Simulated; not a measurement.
# P_Al in AlP (F-43m): charge-transition levels and formation energies

Wanted: the transition levels of a antisite in AlP (F-43m), from a cell of 64 host atoms with 1 Al taken out and 1 P put in.

Program: an electronic-structure code. Level of theory: place-levels on LDA runs: charge-transition levels and formation energies with image-charge correction and potential alignment at the atomic sites. Results are calculated unless marked as measured.

**1. The starting structure**

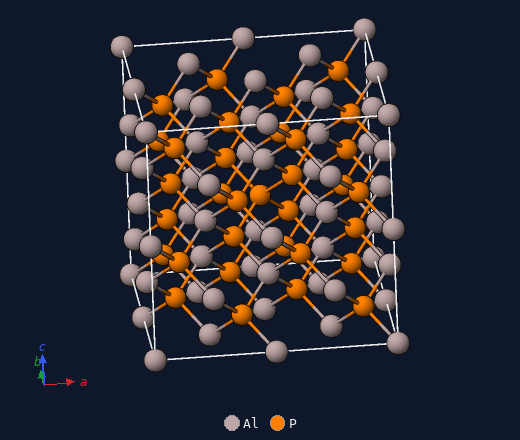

Start, viewed slightly off an axis; aluminium light grey, phosphorus orange. Bonds to atoms that aren't drawn are left out. Some periodic images of atoms are drawn too.

The cell holds 64 atoms: 31 Al and 33 P. Its edges and angles: a = 10.868 Å, b = 10.868 Å, c = 10.868 Å, α = 90.0°, β = 90.0°, γ = 90.0°. It derives from AlP (space group F-43m). Nearest the centre at fractional (0.500, 0.500, 0.500): P57 at 0.00 Å, P8 at 2.35 Å, P46 at 2.35 Å, P31 at 2.35 Å, P53 at 2.35 Å, Al58 at 3.84 Å, Al60 at 3.84 Å, Al59 at 3.84 Å.

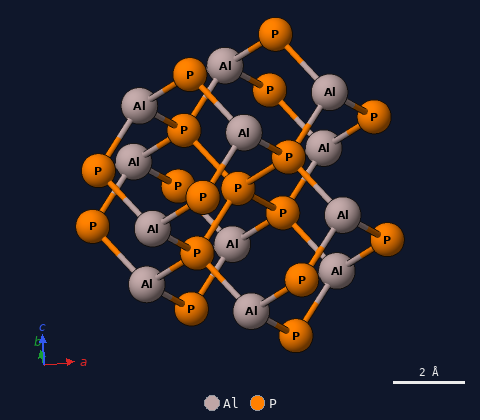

The atoms within 5 Å of the centre.

As a file:

```xyz
64
Lattice="10.8676 0.0000 0.0000 0.0000 0.0000 -10.8676 0.0000 10.8676 0.0000" Properties=species:S:1:pos:R:3 pbc="T T T"
Al    0.0000    0.0000    0.0000
Al    0.0000    2.7169   -2.7169
Al    2.7169    2.7169    0.0000
Al    2.7169    0.0000   -2.7169
P     1.3585    4.0754   -1.3585
P     1.3585    1.3585   -4.0754
P     4.0754    1.3585   -1.3585
P     4.0754    4.0754   -4.0754
Al    0.0000    5.4338    0.0000
Al    0.0000    8.1507   -2.7169
Al    2.7169    8.1507    0.0000
Al    2.7169    5.4338   -2.7169
P     1.3585    9.5092   -1.3585
P     1.3585    6.7923   -4.0754
P     4.0754    6.7923   -1.3585
P     4.0754    9.5092   -4.0754
Al    0.0000    0.0000   -5.4338
Al    0.0000    2.7169   -8.1507
Al    2.7169    2.7169   -5.4338
Al    2.7169    0.0000   -8.1507
P     1.3585    4.0754   -6.7923
P     1.3585    1.3585   -9.5092
P     4.0754    1.3585   -6.7923
P     4.0754    4.0754   -9.5092
Al    0.0000    5.4338   -5.4338
Al    0.0000    8.1507   -8.1507
Al    2.7169    8.1507   -5.4338
Al    2.7169    5.4338   -8.1507
P     1.3585    9.5092   -6.7923
P     1.3585    6.7923   -9.5092
P     4.0754    6.7923   -6.7923
P     4.0754    9.5092   -9.5092
Al    5.4338    0.0000    0.0000
Al    5.4338    2.7169   -2.7169
Al    8.1507    2.7169    0.0000
Al    8.1507    0.0000   -2.7169
P     6.7923    4.0754   -1.3585
P     6.7923    1.3585   -4.0754
P     9.5092    1.3585   -1.3585
P     9.5092    4.0754   -4.0754
Al    5.4338    5.4338    0.0000
Al    5.4338    8.1507   -2.7169
Al    8.1507    8.1507    0.0000
Al    8.1507    5.4338   -2.7169
P     6.7923    9.5092   -1.3585
P     6.7923    6.7923   -4.0754
P     9.5092    6.7923   -1.3585
P     9.5092    9.5092   -4.0754
Al    5.4338    0.0000   -5.4338
Al    5.4338    2.7169   -8.1507
Al    8.1507    2.7169   -5.4338
Al    8.1507    0.0000   -8.1507
P     6.7923    4.0754   -6.7923
P     6.7923    1.3585   -9.5092
P     9.5092    1.3585   -6.7923
P     9.5092    4.0754   -9.5092
P     5.4338    5.4338   -5.4338
Al    5.4338    8.1507   -8.1507
Al    8.1507    8.1507   -5.4338
Al    8.1507    5.4338   -8.1507
P     6.7923    9.5092   -6.7923
P     6.7923    6.7923   -9.5092
P     9.5092    6.7923   -6.7923
P     9.5092    9.5092   -9.5092
```

The host's dielectric constants go in as inputs: 8.31 for the electrons alone, 10.54 with the ions, computed on the host (DFPT, PBEsol, on the r2SCAN cell), and a cell off the functional's own equilibrium shifts the ionic part.

The cell's shortest repeat is 10.9 Å.

**2. What was run first**

Levels follow from differences of total energies between charge states, each relaxed by itself.

Each atom starts 0.05 Å or so off its site in a random direction: a symmetric start keeps its symmetry, and would miss off-centre moves and Jahn–Teller distortions. Forces are taken at the zone centre alone. The cell holds 1 electron fewer than the neutral one, with a uniform background that keeps it neutral on the whole. The electron count is odd, so at least one spin is unpaired; this run locks the moment at 1 μB.

The sampling was tested on the host first: at the k-points planned (1x1x1 Gamma-centred) its energy lies 0.056 eV an atom from the dense-mesh value, so the final energies take a denser sampling.

One state's input; the others differ in charge, spin, start and seed, and in occupations where the table says so.

Contents of qp1_M1.relax_smeared/input.yaml:

```yaml
crystal:
  lattice:
    - [5.43381788, 0.0, 0.0]
    - [0.0, 0.0, -5.43381788]
    - [0.0, 5.43381788, 0.0]
  atoms:
    - { symbol: Al, position: [0.0, 0.0, 0.0] }
    - { symbol: Al, position: [0.0, 0.5, 0.5] }
    - { symbol: Al, position: [0.5, 0.0, 0.5] }
    - { symbol: Al, position: [0.5, 0.5, 0.0] }
    - { symbol: P, position: [0.25, 0.25, 0.75] }
    - { symbol: P, position: [0.25, 0.75, 0.25] }
    - { symbol: P, position: [0.75, 0.25, 0.25] }
    - { symbol: P, position: [0.75, 0.75, 0.75] }
  supercell: [2, 2, 2]
  defects: [{ substitution: { at: 56, symbol: P } }]
total_charge: 1
basis:
  ecutwfc: 420
  xc_grid: 2
hamiltonian:
  xc: lda
kpoints:
  mp_grid: { grid: [1, 1, 1] }
magnetization:
  spin_polarized: true
  initial_magnetization: 1
  spin_locking: { lock_magnetization: hard }
scf:
  occupations: { method: fermi_dirac, width: 0.01 }
  max_iter: 60
output:
  forces: true
  charged_corrections: { epsilon: 8.31, static_epsilon: 10.54 }
relax:
  f_tol: 0.01
  max_steps: 80
  random_displacement: { amplitude: 0.05, seed: 7520 }
checkpoint:
  write: "../qp1_M1.relax_smeared.run"
  compress: false
  write_wavefunctions: true
  write_every: 100000
```

On the command line:

```
$ dft run input.yaml --threads 4 --pin off --max-ram 9420MiB --backend cpu --events-out ev --progress --plain --runs-dir out
```

Defect states can disperse in a cell of this size, so the energy is taken again at a 2×2×2 shifted mesh, on the relaxed structure.

The run of this state that the levels use, under LDA:

Contents of qp1_M1.point/input.yaml:

```yaml
crystal:
  checkpoint: "../qp1_M1.relax_smeared.run"
  host: checkpoint
total_charge: 1
basis:
  ecutwfc: 420
  xc_grid: 2
hamiltonian:
  xc: lda
kpoints:
  mp_grid: { grid: [2, 2, 2], shift: [0.5, 0.5, 0.5] }
magnetization:
  spin_polarized: true
  initial_magnetization: 1
  spin_locking: { lock_magnetization: hard }
scf:
  occupations: { method: fermi_dirac, width: 0.01 }
  max_iter: 60
output:
  forces: true
  eigenvalues: true
  charged_corrections:
    epsilon: 8.31
    static_epsilon: 10.54
    defect_position: [0.5, 0.5, 0.5]
  eigenstates: { localisation: true }
  populations: true
  efg: {}
checkpoint:
  write: "../qp1_M1.point.run"
  compress: false
  write_wavefunctions: false
  write_every: 100000
```

Relaxations under LDA at the zone centre alone; times on 4 threads of Arm Neoverse V1, shared host:

```
charge  moment (μB)  occupations    outcome  steps  largest displacement against the far atoms (Å)  time
     0            0  fermi-dirac  converged      4                                            0.02  23 s
    +1            1  fermi-dirac  converged      4                                            0.06  45 s
     0            2  fermi-dirac  converged      8                                            0.10  84 s
```

Single points under LDA at a 2×2×2 shifted mesh; times on 4 threads of Arm Neoverse V1, shared host:

```
charge  moment (μB)  occupations    outcome     time
     0            0  fermi-dirac  converged     81 s
    +1            1  fermi-dirac  converged  2.7 min
     0            2  fermi-dirac  converged  3.5 min
```

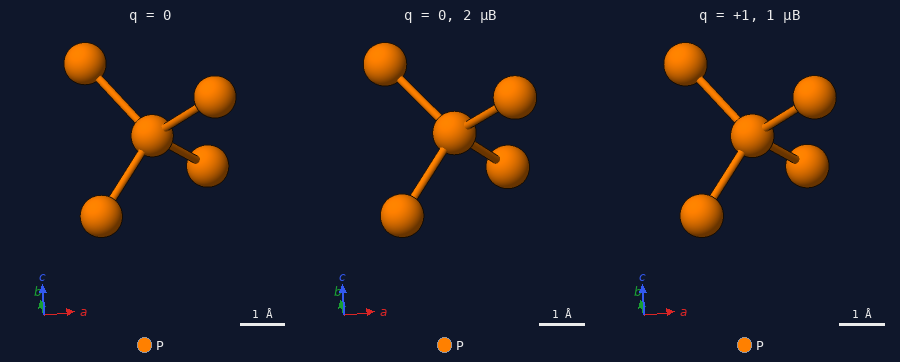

The structures near the centre after relaxation with LDA, by charge.

Distances (Å) from P57 to the nearest atoms after relaxation with LDA:

```
charge  moment (μB)      1.      2.      3.      4.       5.       6.
     0            0  P 2.37  P 2.37  P 2.37  P 2.37  Al 3.84  Al 3.84
     0            2  P 2.27  P 2.27  P 2.27  P 2.37  Al 3.75  Al 3.75
    +1            1  P 2.29  P 2.29  P 2.29  P 2.29  Al 3.84  Al 3.84
```

**3. Placing the levels, LDA**

A charged cell interacts with its images and the background, and its potential has another zero than the host's. place-levels removes the first by a point-charge model, screened by the static dielectric constant since the ions have relaxed around the charge, and the second by comparing potentials at atoms far from the defect.

The host is a run of the defect-free crystal in the same cutoffs, grids and k-points, so that basis and sampling errors cancel in part in the differences. Its band edges come from a run of the primitive cell that searches the zone for them. Chemical potentials are energies per atom of Al (fcc) and P (black phosphorus), run with the same functional and cutoff.

Contents of levels.point.yaml:

```yaml
host:
  run: host.point.run
  levels_from: { run: edges.point.run }
states: [q0.point.run, qp1_M1.point.run, q0_M2.point.run]
geometry_from:
  q0.point.run: q0.relax_smeared.run
  qp1_M1.point.run: qp1_M1.relax_smeared.run
  q0_M2.point.run: q0_M2.relax_smeared.run
chemical_potentials:
  Al:
    energy: -512.883432
    dataset: <sha256 of the dataset>
  P:
    energy: -725.958304
    dataset: <sha256 of the dataset>
epsilon: 8.31
static_epsilon: 10.54
vertical:
  - { from: qp1_M1.point.run, to: qp1_M1.point_neutral.run }
```

On the command line:

```
$ dft place-levels levels.point.yaml -- --threads 4 --pin off --max-ram 9420MiB
```

Numbers of over 12 decimals in the logs are rounded to 6 here.

The program printed:

```text
[... repeated set-up lines and file paths are left out, and long positions are rounded to six places ...]
(+1/0) 1.055 eV above the valence edge, 0.364 eV under the conduction edge
formation energy of charge +1: +1.841 eV with the Fermi level at the valence edge
formation energy of charge 0: +2.897 eV with the Fermi level at the valence edge
vertical +1 to 0: no energy, since no alignment is typed
  the change from vertical[0].from (qp1_M1.point.run) to vertical[0].to (qp1_M1.point_neutral.run): by its spins about the atoms it stands at 0.500 0.500 0.501, with an rms radius of about 3.5 Å (2.0 2.0 2.0 Å across the planes of the cell's vectors); [...]
  edges by lda of host.levels_from (edges.point.run), its mesh sampled to repeats of 34.58 Å (the valence edge +0.151 eV and the conduction edge -0.485 eV from those of the host's own run), gap 1.420 eV; the host is sampled to repeats of 30.74 Å
  the defect's cells are sampled to repeats of 30.74 Å, like sampling
  charge +1: -39897.5666 eV with its correction of +0.189 eV, at epsilon 10.54, aligned at sites: +0.0108 eV, mean over 35 atomic sites at or beyond 5.43 Å from the defect at [0.5000, 0.5000, 0.5000], with +0.000000 for the charge's moments and without [...]
  charge 0: +0.000 eV for its dipole among its images, +0.000 omitted
  charge 0: states[2] (q0_M2.point.run) stands 0.513 eV higher, with a moment of 2.00 μB against 0.00
  states[2] (q0_M2.point.run): levels filled in part (TS 0.004 eV): its energy is of no whole electron's
  of states[1] (qp1_M1.point.run): it parts from the run at its places by a charge that spreads by about 2 Å along one vector (1.9 Å or more is wide), by the spins about the atoms, where the cell does not tell a trapped carrier from a band state. [...]
  of states[2] (q0_M2.point.run): it set out from the moments of a save, which an earlier run chose (saved_moments_taken); [...]
  of vertical[0].from (qp1_M1.point.run): it parts from the run at its places by a charge that spreads by about 2 Å along one vector (1.9 Å or more is wide), by the spins about the atoms, where the cell does not tell a trapped carrier from a band state. [...]
```

Run time: 0.31 s. Hardware: 4 threads of Arm Neoverse V1, shared host.

Levels between the charges placed, in eV above the valence top:

```
     gap (eV)  (+1/0)
LDA      1.42    1.06
```

Corrections by state:

```
charge  moment (μB)  image terms and alignment (eV)  band filling (eV)  ε used  over the lowest of its charge, as the program ranks them, band filling apart (eV)
    +1          1.0                           0.189                  -   10.54                                                                              0.000
     0          0.0                           0.000                  -       -                                                                              0.000
     0          2.0                           0.000                  -       -                                                                              0.513
```

The charged structures listed were also run neutral, and place-levels reads from each pair, by the potential or the spins, how wide the charge is by which they differ; that can be the carrier of either run.

```
charge  rms radius (Å)  spread where it is widest against the cell (Å)  wide from (Å)  reading
    +1             3.5                                            2.05           1.88     wide
```

The neutral runs of these pairs need not share the spin of the lowest neutral state, and very wide values only mean spread over the cell.

From the program's caveats on the states, each cut to its opening words:

- charge +1 (1 μB): it parts from the run at its places by a charge that spreads by about 2 Å along one vector (1.9 Å or more is wide), by the spins about the atoms, where the [...]
- charge 0 (2 μB): it set out from the moments of a save, which an earlier run chose
- charge 0 (2 μB): its moments are held at its close (magnetization.spin_locking), by a field of 0.221 eV a Bohr magneton, and its energy and levels are of the state that this [...]

The host's formation energy from the elements is -0.600 eV per atom; it sets how far the chemical potentials can move.

Limit set by the element alone; other compounds of these elements are not counted. Chemical potentials from the elements' reference states: Al 0.00 eV, P -1.20 eV. Formation energy by charge state (Al-rich; gap 1.42 eV):

```
charge  at valence top (eV)  at conduction bottom (eV)  correction included (eV)
    +1                 3.04                       4.46                      0.19
     0                 4.10                       4.10                      0.00
```

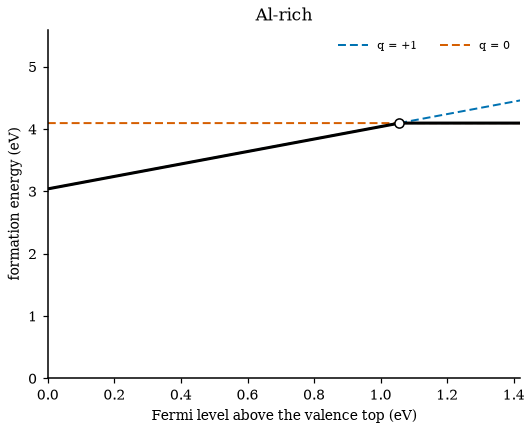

Formation energy against Fermi level; the thick line follows the lowest charge state and circles mark the transition levels.

Limit set by the element alone; other compounds of these elements are not counted. Chemical potentials from the elements' reference states: P 0.00 eV, Al -1.20 eV. Formation energy by charge state (P-rich; gap 1.42 eV):

```
charge  at valence top (eV)  at conduction bottom (eV)  correction included (eV)
    +1                 0.64                       2.06                      0.19
     0                 1.70                       1.70                      0.00
```

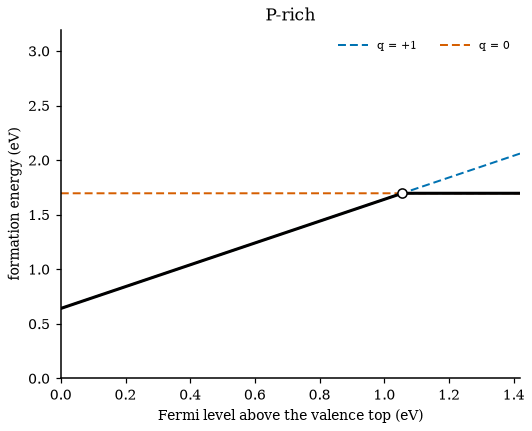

Formation energy against Fermi level; the thick line follows the lowest charge state and circles mark the transition levels.

Charge transition levels, in eV, zero at the valence-band top of the host:

```
      conduction bottom  valence top
P_Al               1.42         0.00
```

```
       level  energy (eV)
P_Al  (+1/0)         1.06
```

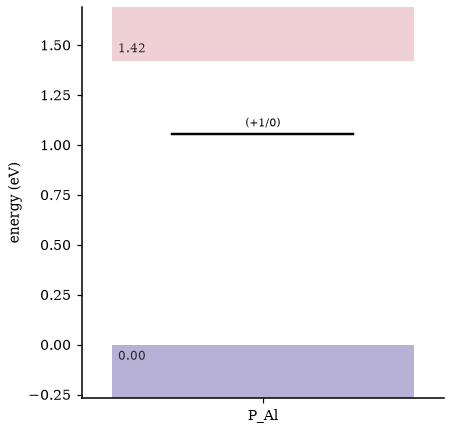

Charge transition levels. Shaded: valence and conduction bands.

**4. What a wrong or other choice does**

In this try the input is made faulty on purpose, to show what that does.

A choice is tested by changing it alone.

levels.try0.yaml is levels.point.yaml with these lines changed:

```diff
-epsilon: 8.31
-static_epsilon: 10.54
+epsilon: 1.0001
+static_epsilon: 1.0001
```

On the command line:

```
$ dft place-levels levels.try0.yaml -- --threads 4 --pin off --max-ram 9420MiB
```

The program printed:

```text
(+1/0) 0.042 eV beneath the valence edge, in the valence band
formation energy of charge +1: +2.939 eV with the Fermi level at the valence edge
formation energy of charge 0: +2.897 eV with the Fermi level at the valence edge
vertical +1 to 0: no energy, since no alignment is typed
[...]
[... the lines on each state left out ...]
```

Elapsed: 0.31 s, on 4 threads of Arm Neoverse V1, shared host.

The change: no screening of the image charge.

Levels in eV above the valence top; the changed ones are not the defect's:

```
           gap (eV)  (+1/0)
  changed      1.42   -0.04
as set up      1.42    1.06
```

The largest shift is 1.10 eV.

**5. Another choice**

In this try the input is made faulty on purpose, to show what that does.

Another version of the file is tried.

levels.try1.yaml is levels.point.yaml with these lines changed:

```diff
-states: [q0.point.run, qp1_M1.point.run, q0_M2.point.run]
+states: [q0.relax_smeared.run, qp1_M1.point.run, q0_M2.point.run]
-  q0.point.run: q0.relax_smeared.run
```

On the command line:

```
$ dft place-levels levels.try1.yaml -- --threads 4 --pin off --max-ram 9420MiB
```

The program printed:

```text
Error: states: the states of charge +0 and +1 were not made alike: the mesh or its shifts (kpoints.further_shifts)
```

It took 0.24 s on 4 threads of Arm Neoverse V1, shared host.

The change: a state from another k-mesh.

The command refused this file.

**6. What came out**

```
gap of the host                                                          : 1.42 eV (LDA)
level (plus 1/0)                                                         : 1.06 eV above the valence top
lowest of the charges placed, just above the valence top (0.02 eV)       : +1
lowest of the charges placed, just below the conduction bottom (0.02 eV) : 0
lowest formation energy at mid-gap of the charges run, Al-rich           : 3.75 eV
lowest formation energy at mid-gap of the charges run, P-rich            : 1.35 eV
```

In words: Of the charges placed (0 and +1), the lowest changes at 1.06 eV (+1/0) above the valence top, in a gap of 1.42 eV. Charges above +1 and below 0 were not placed, so these runs say nothing of levels that involve them. States placed: +1 at 1 μB; 0 at 0 μB and 2 μB. Other spin states or structures, where not listed, weren't placed. What this leaves open: LDA makes the gap too small and tends to spread out bound carriers; force components of up to 0.14 eV/Å remain in a run at the final settings.

[Logs are printed without paths, hosts, clocks, repeated set-up lines and the standing remarks that a program may print on its own settings, such as how far it seeks lower states.]

[Hosts, paths, dates, database ids (printed as entryN), source tags and the programs' standing remarks are cut or masked in the printed files.]

[Where a table of states has a column of steps, it counts the stored structures, which are thinned; the runs took as many ionic steps or more.]

[A defect's name tells the site on which it was built; relaxed atoms can leave that site.]

[For some hosts the program warned that the k-mesh of the response run may be too coarse for force constants and the static dielectric constant; such warnings are not shown here.]
